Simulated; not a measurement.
# BGeH (singlet): the correlation ladder at distance B2–H3 = 0.957 Å, cc-pVDZ

Aim: climb from Hartree-Fock through coupled cluster and multireference methods for BGeH (singlet) at one geometry and basis, and see what each rung misses.

Computed with an electronic-structure code, Gaussian basis. Level: cc-pVDZ, core rule «outside noble gas», up to 15 orbitals frozen.

Plan: UHF; CCSD(T) on RHF; CCSD(T) on UHF; BCCD(T) on RHF; CISD; CCSDT(Q) on RHF; CCSDT(Q) on UHF; CASSCF and MRCISD+Q, 2 electrons in 2 orbitals; CASSCF and NEVPT2, 2 electrons in 2 orbitals; CASSCF and MRCISD+Q, 8 electrons in 9 orbitals; CASSCF and NEVPT2, 8 electrons in 9 orbitals.

16 further runs of the same task are left out: 12 that didn't finish, 4 set aside as unsound or not needed.

## 1. The geometry

The geometry derives from a PBE0/def2-TZVP stationary point (not a proven minimum). One bond is set to the value named and the two fragments are kept rigid. No spin-orbit coupling is included. The filled d shell of Ge may be among the frozen orbitals whatever the setting's name suggests; the logs give the count.

3 atoms, charge 0, spin multiplicity 1.

Atoms are counted from 1 here; the program's logs count them from 0.

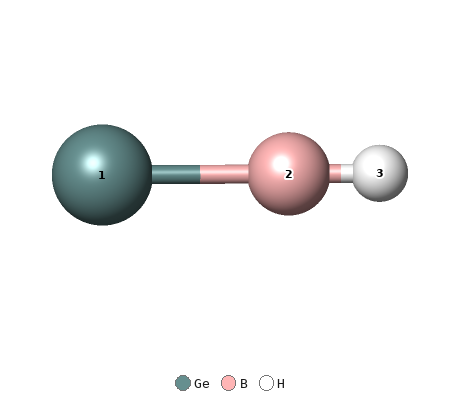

The structure; germanium teal, boron pink, hydrogen white; atoms are numbered from 1 in the order of the file.

In the tables R marks a restricted determinant and U an unrestricted one; 'valence' is the active space of 8 electrons in 9 orbitals; 'pair' is the active space of 2 electrons in 2 orbitals; energies count from the table's Hartree-Fock row.

## 2. UHF

File in.yaml:

```yaml
crystal:
  periodic: [false, false, false]
  atoms:
    - {symbol: Ge, position_ang: [0.000000, 0.000000, 1.627540]}
    - {symbol: B, position_ang: [0.000000, 0.000000, -0.335270]}
    - {symbol: H, position_ang: [0.000000, 0.000000, -1.292270]}
basis:
  gaussian: {orbitals: cc-pVDZ}
magnetization: {spin_polarized: true, initial_magnetization: 0}
hamiltonian: {xc: hf}
output: {orbitals: {seedname: orbitals}}
```

Run with:

```sh
$ dft run in.yaml --threads 1 --pin off --events-out ev --progress --plain --max-ram 2393MiB
```

Output:

```text
Functional definition: HF
  name "HF"
  cite "Fock, Z. Phys. 61, 126 (1930) doi:10.1007/BF01340294"
  parent pbe
  exchange = exact_x
  correlation = 0
504 factors; integrals over basis functions are off by at most 1.2e-3 eV
mean field evaluation 1: about -57155.0903 eV, gradient 7.3e0 eV
mean field evaluation 2: about -57155.1085 eV, gradient 7.3e0 eV
mean field evaluation 4: about -57155.7072 eV, gradient 9.5e-1 eV
mean field evaluation 8: about -57155.7162 eV, gradient 2.7e-4 eV
mean field evaluation 16: about -57155.7824 eV, gradient 5.2e-1 eV
mean field evaluation 32: about -57155.8209 eV, gradient 2.0e-1 eV
mean field evaluation 64: about -57156.5673 eV, gradient 6.6e-1 eV
mean field evaluation 96: about -57148.9613 eV, gradient 8.9e0 eV
mean field evaluation 128: about -57155.7162 eV, gradient 9.7e-5 eV
mean field -57156.57957643 eV, -2100.4655573128 hartree, gradient 1.2e-5 eV, S^2 1.010546; 6 other end points of the search recorded, 0 dependent functions left out
reference -57156.57957643 eV, -2100.4655573128 hartree; 19, 19 occupied and 27, 27 virtual orbitals, 504 factors
Total energy: -57156.57957643 eV, -2100.4655573128 hartree
```

Wall time 1.1 s (1 thread of Intel Xeon 6975P-C, shared host).

From the report: ⟨S²⟩ of the determinant 1.011 (pure singlet: 0.00). The determinant is far from a pure spin state, so its energy mixes those of several spin states (harmless only where they are near-degenerate, as at dissociation).

The unrestricted solution breaks the spin symmetry, so the restricted determinant is unstable here.

## 3. CCSD(T) on RHF

in.yaml: that of step 2 with these lines changed.

```diff
@@ -8,4 +8,4 @@
   gaussian: {orbitals: cc-pVDZ}
-magnetization: {spin_polarized: true, initial_magnetization: 0}
-hamiltonian: {xc: hf}
-output: {orbitals: {seedname: orbitals}}
+magnetization: {spin_polarized: false}
+correlation: {method: ccsd_t, electrons: outside_noble_gas}
+output: {forces: true}
```

Launched as before.

Output, shortened:

```text
Functional definition: HF
  name "HF"
  cite "Fock, Z. Phys. 61, 126 (1930) doi:10.1007/BF01340294"
  parent pbe
[...]
504 factors; integrals over basis functions are off by at most 1.2e-3 eV
[...]
mean field -57155.71621489 eV, -2100.4338293615 hartree, gradient 1.3e-6 eV, S^2 0.000000; 3 other end points of the search recorded, 0 dependent functions left out; unrestricted orbitals would lower it
[...]
15 core orbitals not correlated: weight in the atoms' cores, before any rotation towards them, 1.000 or more for the frozen orbitals, at most 0.000 for the correlated occupied ones
reference -57155.71621489 eV, -2100.4338293615 hartree; 4, 4 occupied and 27, 27 virtual orbitals, 504 factors
second order -3.68774576 eV of doubles, -0.00000000 eV of singles
cycle   1  -4.29782234 eV  change   -6.1e-1 eV  update   8.0e-2
[...]
cycle  14  -4.62831010 eV  change    2.6e-6 eV  update   1.4e-6
perturbative correction -0.18613118 eV, -0.0068401945 hartree
[...]
Total energy: -57160.53065617 eV, -2100.6107568149 hartree
Atom 0 at     0.000000     0.000000     1.627540 Å, force     0.000000     0.000000     0.563424 eV/Å
Atom 1 at     0.000000     0.000000    -0.335270 Å, force     0.000000    -0.000000    11.110696 eV/Å
Atom 2 at     0.000000     0.000000    -1.292270 Å, force    -0.000000    -0.000000   -11.674120 eV/Å
Dipole moment:     0.000000     0.000000    -0.143545 e Å
```

It took 1 s on 1 thread of Intel Xeon 6975P-C, shared host.

From the report: correlation -4.8144 eV; T1 0.017; largest double amplitude 0.17.

## 4. CCSD(T) on UHF

in.yaml: that of step 3 with these lines changed.

```diff
@@ -8,3 +8,3 @@
   gaussian: {orbitals: cc-pVDZ}
-magnetization: {spin_polarized: false}
+magnetization: {spin_polarized: true, initial_magnetization: 0}
 correlation: {method: ccsd_t, electrons: outside_noble_gas}
```

Same command.

Output, shortened:

```text
Functional definition: HF
  name "HF"
  cite "Fock, Z. Phys. 61, 126 (1930) doi:10.1007/BF01340294"
  parent pbe
[...]
504 factors; integrals over basis functions are off by at most 1.2e-3 eV
[...]
mean field -57156.57957643 eV, -2100.4655573128 hartree, gradient 4.2e-6 eV, S^2 1.010546; 21 other end points of the search recorded, 0 dependent functions left out
determinant -57156.57957643 eV, -2100.4655573128 hartree, with singles and doubles -57160.79554971 eV, -2100.6204914729 hartree
determinant -57155.82161392 eV, -2100.4377027043 hartree, with singles and doubles -57160.31497073 eV, -2100.6028305213 hartree
determinant -57155.71621489 eV, -2100.4338293615 hartree, with singles and doubles -57160.34187628 eV, -2100.6038192820 hartree
determinant -57154.54422223 eV, -2100.3907594256 hartree, with singles and doubles -57158.89255047 eV, -2100.5505575408 hartree
[...]
reference -57156.57957643 eV, -2100.4655573128 hartree; 4, 4 occupied and 27, 27 virtual orbitals, 504 factors
second order -3.36648374 eV of doubles, -0.00000000 eV of singles
cycle   1  -4.22166313 eV  change   -1.5e-6 eV  update   1.2e-6
[...]
cycle   4  -4.22166394 eV  change    1.8e-7 eV  update   7.7e-8
perturbative correction -0.18485567 eV, -0.0067933206 hartree
WARN: the results are in doubt because among natural orbitals full CI differs from the method by +0.521 eV
[...]
Total energy: -57160.98609605 eV, -2100.6274939218 hartree
Atom 0 at     0.000000     0.000000     1.627540 Å, force     0.000000    -0.000000     0.160981 eV/Å
Atom 1 at     0.000000     0.000000    -0.335270 Å, force    -0.000000    -0.000000    11.541695 eV/Å
Atom 2 at     0.000000     0.000000    -1.292270 Å, force     0.000000    -0.000000   -11.702675 eV/Å
Dipole moment:    -0.000000     0.000000    -0.143689 e Å
In doubt: among natural orbitals full CI differs from the method by +0.521 eV
```

Run time: 7 s. Hardware: 1 thread of Intel Xeon 6975P-C, shared host.

From the report: ⟨S²⟩ of the determinant 1.011 (pure singlet: 0.00); correlation -4.4065 eV; T1 0.016; largest double amplitude 0.14. The determinant is far from a pure spin state, so its energy mixes those of several spin states (harmless only where they are near-degenerate, as at dissociation). Mind the lines of doubt at the end of the log.

## 5. BCCD(T) on RHF

in.yaml: that of step 4 with these lines changed.

```diff
@@ -8,4 +8,3 @@
   gaussian: {orbitals: cc-pVDZ}
-magnetization: {spin_polarized: true, initial_magnetization: 0}
-correlation: {method: ccsd_t, electrons: outside_noble_gas}
-output: {forces: true}
+magnetization: {spin_polarized: false}
+correlation: {method: bccd_t, electrons: outside_noble_gas}
```

Same command.

Output, shortened:

```text
Functional definition: HF
  name "HF"
  cite "Fock, Z. Phys. 61, 126 (1930) doi:10.1007/BF01340294"
  parent pbe
[...]
504 factors; integrals over basis functions are off by at most 1.2e-3 eV
[...]
mean field -57155.71621489 eV, -2100.4338293615 hartree, gradient 1.3e-6 eV, S^2 0.000000; 3 other end points of the search recorded, 0 dependent functions left out; unrestricted orbitals would lower it
[...]
15 core orbitals not correlated: weight in the atoms' cores, before any rotation towards them, 1.000 or more for the frozen orbitals, at most 0.000 for the correlated occupied ones
reference -57155.71621489 eV, -2100.4338293615 hartree; 4, 4 occupied and 27, 27 virtual orbitals, 504 factors
second order -3.68774576 eV of doubles, -0.00000000 eV of singles
cycle   1  -4.31169577 eV  change   -6.2e-1 eV  update   8.0e-2
[...]
cycle  14  -4.62036907 eV  change    3.4e-6 eV  update   1.6e-6
perturbative correction -0.19308816 eV, -0.0070958589 hartree
Total energy: -57160.52967212 eV, -2100.6107206520 hartree
```

It took 0.79 s on 1 thread of Intel Xeon 6975P-C, shared host.

From the report: correlation -4.8135 eV; largest double amplitude 0.17.

## 6. CISD

in.yaml: that of step 5 with these lines changed.

```diff
@@ -8,3 +8,2 @@
   gaussian: {orbitals: cc-pVDZ}
-magnetization: {spin_polarized: false}
-correlation: {method: bccd_t, electrons: outside_noble_gas}
+correlation: {active_space: {ras: {orbitals: [4, 0, 27], electrons: 8, max_holes: 2, max_particles: 2}, fixed_orbitals: true}}
```

Launched as before.

Output:

```text
Functional definition: HF
  name "HF"
  cite "Fock, Z. Phys. 61, 126 (1930) doi:10.1007/BF01340294"
  parent pbe
  exchange = exact_x
  correlation = 0
504 factors; integrals over basis functions are off by at most 1.2e-3 eV
mean field evaluation 1: about -57155.0903 eV, gradient 1.0e1 eV
mean field evaluation 2: about -57155.1085 eV, gradient 1.0e1 eV
mean field evaluation 4: about -57155.7072 eV, gradient 1.3e0 eV
mean field evaluation 8: about -57155.7162 eV, gradient 3.5e-4 eV
mean field evaluation 16: about -57155.7162 eV, gradient 3.1e-3 eV
mean field -57155.71621489 eV, -2100.4338293615 hartree, gradient 1.3e-6 eV, S^2 0.000000; 3 other end points of the search recorded, 0 dependent functions left out
reference -57155.71621489 eV, -2100.4338293615 hartree; 19, 19 occupied and 27, 27 virtual orbitals, 504 factors
state -57159.99716979 eV, -2100.5911515521 hartree
Total energy: -57159.99716979 eV, -2100.5911515521 hartree
```

It took 0.72 s on 1 thread of Intel Xeon 6975P-C, shared host.

From the report: 4,581 determinants.

## 7. CCSDT(Q) on RHF

in.yaml: that of step 6 with these lines changed.

```diff
@@ -8,2 +8,3 @@
   gaussian: {orbitals: cc-pVDZ}
-correlation: {active_space: {ras: {orbitals: [4, 0, 27], electrons: 8, max_holes: 2, max_particles: 2}, fixed_orbitals: true}}
+magnetization: {spin_polarized: false}
+correlation: {method: ccsdt_q, electrons: outside_noble_gas}
```

The command is unchanged.

Output, shortened:

```text
Functional definition: HF
  name "HF"
  cite "Fock, Z. Phys. 61, 126 (1930) doi:10.1007/BF01340294"
  parent pbe
[...]
845 factors; integrals over basis functions are off by at most 2.3e-7 eV
[...]
mean field -57155.71625025 eV, -2100.4338306608 hartree, gradient 3.2e-6 eV, S^2 0.000000; 3 other end points of the search recorded, 0 dependent functions left out; unrestricted orbitals would lower it
15 core orbitals not correlated: weight in the atoms' cores, before any rotation towards them, 1.000 or more for the frozen orbitals, at most 0.000 for the correlated occupied ones
reference -57155.71625025 eV, -2100.4338306608 hartree; 4, 4 occupied and 27, 27 virtual orbitals, 845 factors
second order -3.68776375 eV of doubles, -0.00000000 eV of singles
cycle   1  -4.29782292 eV  change   -6.1e-1 eV  update   8.9e-2
[...]
cycle  22  -4.91259587 eV  change   -5.9e-7 eV  update   7.3e-7
perturbative correction -0.06360883 eV, -0.0023375812 hartree
WARN: these amplitudes may be one of several solutions (largest doubles amplitude 0.65, level shift 0.00 eV)
Total energy: -57160.69245495 eV, -2100.6167028103 hartree
```

Run time: 2 s. Hardware: 1 thread of Intel Xeon 6975P-C, shared host.

From the report: correlation -4.9762 eV; T1 0.017; largest double amplitude 0.65. The report flags that the cluster equations may have other roots.

(Part 1 of 2 ends here.)
